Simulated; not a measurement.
**FH₂MoNS₂: reading failed and doubtful runs**

Aim: try 3 inputs for FH₂MoNS₂ as typed, read how each ends, and find what has to change.

Computed with an electronic-structure code, Gaussian basis. Level: the settings change from run to run.

### 1 The relaxed structure

The structure was relaxed beforehand with PBE0-D4 in a triple-zeta def2 set. Mo takes a core potential in def2 sets; no spin-orbit term is included.

SMILES `[NH2][Mo]([F])(=[S])=[S]`, 7 atoms, charge 0, spin multiplicity 1.

Atoms are counted from 1 here; the program's logs count them from 0.

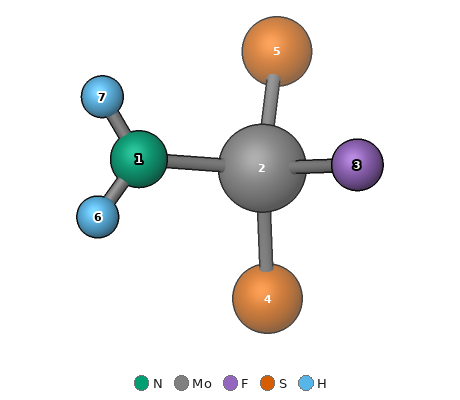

The structure; nitrogen teal, molybdenum grey, fluorine purple, sulfur orange, hydrogen blue; atoms are numbered from 1 in the order of the file.

### 2 Input 1

in.yaml reads:

```yaml
crystal:
  periodic: [false, false, false]
  atoms:
    - {symbol: N, position_ang: [-0.649520, 0.875156, 0.467330]}
    - {symbol: Mo, position_ang: [0.422965, -0.550273, -0.181456]}
    - {symbol: F, position_ang: [1.261559, -1.414224, 1.217372]}
    - {symbol: S, position_ang: [-0.839040, -1.874621, -1.205484]}
    - {symbol: S, position_ang: [1.842236, 0.271203, -1.487609]}
    - {symbol: H, position_ang: [-1.640657, 0.790383, 0.640750]}
    - {symbol: H, position_ang: [-0.336140, 1.834376, 0.503498]}
basis:
  gaussian: {orbitals: def2-SVPD, final_grid: {core_spheres: 5, valence_spheres: 4, degree: 11}}
total_charge: 1
magnetization: {spin_polarized: true, initial_magnetization: 1}
hamiltonian: {xc: {name: TPSS}}
accuracy: high
output: {forces: true}
```

Command:

```bash
dft run in.yaml --threads 4 --pin off --events-out ev --progress --plain --max-ram 10444MiB
```

The program printed:

```text
Error: YAML parse error: error: line 15 column 19: hamiltonian.xc: no functional is named "TPSS"; the names, which are not case-sensitive, are SVWN5, SPW92, PBE, PBE0, PBEsol, revPBE, revPBE0, RPBE, rPW86-PBE, HSE06, wPBEh, LC-wPBE, HISS, HF, BLYP, B3LYP, B3LYP5, BHLYP, CAM-B3LYP, r2SCAN, r2SCANh, r2SCAN0, r2SCAN50, B97, wB97, wB97X, wB97X-V, B97M-V, wB97M-V, B2PLYP, B2GP-PLYP, PBE0-DH, PBE-QIDH
  --> <input>:15:19
   |
13 | total_charge: 1
14 | magnetization: {spin_polarized: true, initial_magnetization: 1}
15 | hamiltonian: {xc: {name: TPSS}}
   |                   ^ hamiltonian.xc: no functional is named "TPSS"; the names, which are not case-sensitive, are SVWN5, SPW92, PBE, PBE0, PBEsol, revPBE, revPBE0, RPBE, rPW86-PBE, HSE06, wPBEh, LC-wPBE, HISS, HF, BLYP, B3LYP, B3LYP5, BHLYP, CAM-B3LYP, r2SCAN, r2SCANh, r2SCAN0, r2SCAN50, B97, wB97, wB97X, wB97X-V, B97M-V, wB97M-V, B2PLYP, B2GP-PLYP, PBE0-DH, PBE-QIDH
16 | accuracy: high
17 | output: {forces: true}
   |
```

It took 0.05 s on 4 threads of Intel Xeon 6975P-C, shared host.

**Diagnosis.** Refused before any calculation. The method's name isn't one that the program takes here. It also asks for charge 1 and multiplicity 2, another species or state than the molecule above. To mend it, name a functional that the program knows, and set charge and spin to those of the species named.

### 3 Input 2

in.yaml reads:

```yaml
crystal:
  periodic: [false, false, false]
  atoms:
    - {symbol: Xx, position_ang: [-0.649520, 0.875156, 0.467330]}
    - {symbol: Mo, position_ang: [0.422965, -0.550273, -0.181456]}
    - {symbol: F, position_ang: [1.261559, -1.414224, 1.217372]}
    - {symbol: S, position_ang: [-0.839040, -1.874621, -1.205484]}
    - {symbol: S, position_ang: [1.842236, 0.271203, -1.487609]}
    - {symbol: H, position_ang: [-1.640657, 0.790383, 0.640750]}
    - {symbol: H, position_ang: [-0.336140, 1.834376, 0.503498]}
basis:
  gaussian: {orbitals: def2-TZVPP}
hamiltonian: {xc: {name: rPW86-PBE}}
scf: {lower_state_search: light}
```

The command is unchanged.

The program printed:

```text
Error: YAML parse error: error: line 4 column 16: `Xx` is not an element symbol (H … Og, case-exact)
 --> <input>:4:16
  |
2 |   periodic: [false, false, false]
3 |   atoms:
4 |     - {symbol: Xx, position_ang: [-0.649520, 0.875156, 0.467330]}
  |                ^ `Xx` is not an element symbol (H … Og, case-exact)
5 |     - {symbol: Mo, position_ang: [0.422965, -0.550273, -0.181456]}
6 |     - {symbol: F, position_ang: [1.261559, -1.414224, 1.217372]}
  |
```

Run time: 0.05 s. Hardware: 4 threads of Intel Xeon 6975P-C, shared host.

What is wrong: The program refused the input. An element symbol is wrong. Cure: correct the symbol.

### 4 Input 3

in.yaml reads:

```yaml
crystal:
  periodic: [false, false, false]
  atoms:
    - {symbol: N, position_ang: [-0.784238, 0.839556, 0.417646]}
    - {symbol: Mo, position_ang: [0.294429, -0.296747, -0.142225]}
    - {symbol: F, position_ang: [1.174763, -1.562563, 1.250693]}
    - {symbol: S, position_ang: [-0.758526, -1.759527, -1.396954]}
    - {symbol: S, position_ang: [1.872595, 0.276675, -1.597952]}
    - {symbol: H, position_ang: [-1.616509, 0.907011, 0.749807]}
    - {symbol: H, position_ang: [-0.321028, 1.749090, 0.586201]}
basis:
  gaussian: {orbitals: def2-SVP, fitting: {mean_field: def2-universal-jkfit}}
hamiltonian: {xc: {name: wB97M-V}}
relax: {f_tol: 0.0001, max_steps: 2}
output: {forces: true}
```

The command is unchanged.

The program printed:

```text
Functional definition: wB97M-V
  name "wB97M-V"
  cite "Mardirossian & Head-Gordon, J. Chem. Phys. 144, 214110 (2016) doi:10.1063/1.4952647"
  cite "Becke, J. Chem. Phys. 107, 8554 (1997) doi:10.1063/1.475007"
  cite "Vydrov & Van Voorhis, J. Chem. Phys. 133, 244103 (2010) doi:10.1063/1.3521275"
  # Of w^i u^j: cxij and so on, Table III.
  parameter omega = 0.3/bohr
  parameter cx = 0.15
  parameter cx01 = 1.007
  parameter cx10 = 0.259
  parameter css00 = 0.443
  parameter css04 = -1.437
  parameter css10 = -4.535
  parameter css20 = -3.390
  parameter css43 = 4.278
  parameter cos00 = 1.000
  parameter cos10 = 1.358
  parameter cos20 = 2.924
  parameter cos21 = -8.812
  parameter cos60 = -1.390
  parameter cos61 = 9.142
  parameter b = 6.0
  parameter c = 0.01
  gx(w, u) = 1 - cx + cx01*u + cx10*w
  gss(w, u) = css00 + css04*u^4 + css10*w + css20*w^2 + css43*w^4*u^3
  gos(w, u) = cos00 + cos10*w + (cos20 + cos21*u)*w^2 + (cos60 + cos61*u)*w^6
  exchange = spin_sum(e_x_unif_sr(omega)*gx(b97_w, b97_u_x)) + cx*exact_x_sr(omega) + exact_x_lr(omega)
  correlation = spin_sum(e_c_pw_mod_same_spin*gss(b97_w, b97_u_same))
      + integral(e_c_pw_mod_opposite_spin*gos(b97_w_opposite, b97_u_opposite)) + vv10(b, c)
701 factors; integrals over basis functions are off by at most 1.6e-1 eV
701 factors; integrals over basis functions are off by at most 3.4e-7 eV
mean field evaluation 1: about -27743.7409 eV, gradient 6.3e1 eV
mean field evaluation 2: about -27710.8010 eV, gradient 1.5e2 eV
mean field evaluation 4: about -27751.8296 eV, gradient 9.3e0 eV
mean field evaluation 8: about -27752.0409 eV, gradient 2.5e-1 eV
mean field evaluation 16: about -27752.0419 eV, gradient 1.6e-3 eV
mean field -27752.04187374 eV, -1019.8687278505 hartree, gradient 5.6e-5 eV, S^2 0.000000; 0 other end points of the search recorded, 0 dependent functions left out
the calculation of the forces begins
reference -27752.04195662 eV, -1019.8687308961 hartree; 32, 32 occupied and 73, 73 virtual orbitals, 701 factors
relax step   1: F+E_penalty+E_count = -27752.04187374 eV  Δ(F+E_penalty+E_count) = +0.000e0 eV  max|allowed force component| = 1.303e1 eV/Å  Δτ_max = 0.0000 Å  (40 SCF iters, accepted)
these checks for a lower state are left out or cut short: starts, cluster_reference, orbital_swaps, neighbouring_geometries, increment
701 factors; integrals over basis functions are off by at most 1.7e-1 eV
701 factors; integrals over basis functions are off by at most 3.4e-7 eV
mean field -27754.69296298 eV, -1019.9661535828 hartree, gradient 2.3e-5 eV, S^2 0.000000; 0 other end points of the search recorded, 0 dependent functions left out
the calculation of the forces begins
reference -27754.69304484 eV, -1019.9661565911 hartree; 32, 32 occupied and 73, 73 virtual orbitals, 701 factors
relax step   2: F+E_penalty+E_count = -27754.69296298 eV  Δ(F+E_penalty+E_count) = -2.651e0 eV  max|allowed force component| = 2.642e0 eV/Å  Δτ_max = 0.1945 Å  (46 SCF iters, accepted)
Error: geometry relaxation did not converge after 2 steps: max|allowed force component| = 2.64e0 eV/Å (threshold 1.0e-4). Raise `relax.max_steps` over both its present limit and 2, loosen `relax.f_tol`, or start from a geometry closer to equilibrium. Where this run's directory can be resumed (`checkpoint.write`), a resume goes on for up to `relax.max_steps` more
```

It took 5.5 s on 4 threads of Intel Xeon 6975P-C, shared host.

Diagnosis: The run did not converge. The relaxation is allowed too few steps for its threshold. The start was also shaken off the relaxed geometry, so there is far to go. To mend it, raise relax.max_steps.

### 5 Summary

```csv
input,level,ended,cause,time
1,TPSS/def2-SVPD,refused,the method's name isn't one that the program takes here,0.05 s
2,rPW86-PBE/def2-TZVPP,refused,an element symbol is wrong,0.05 s
3,wB97M-V/def2-SVP,not converged,the relaxation is allowed too few steps for its threshold,5.5 s
```

In words: 2 refused, 1 not converged. A refusal costs next to no computing time.
